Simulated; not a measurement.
# LaIr₂: crystal structure

LaIr₂ in the cubic space group Fd3̄m, a = 7.638 Å. This is the relaxed structure, by PBEsol.

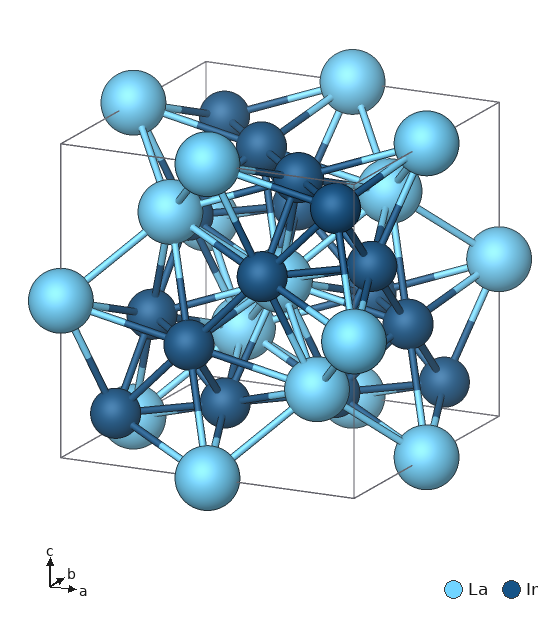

Thin lines mark the conventional cell.

Around each La lie four La, at the corners of a regular tetrahedron, 3.31 Å away. Each Ir has six La and six Ir neighbours, six at 2.70 Å and six at 3.17 Å, at the corners of a distorted icosahedron.

The conventional cell holds 8 formula units in 445.7 Å³, which makes a density of 15.60 g/cm³. The run says nothing on whether this crystal structure is the stable one.

Run time: 56 s on 1 thread of Arm Neoverse V2, shared host (cell relaxation, PBEsol, LaIr2, 6 atoms, k-mesh 9×9×9, cutoff 420 eV).
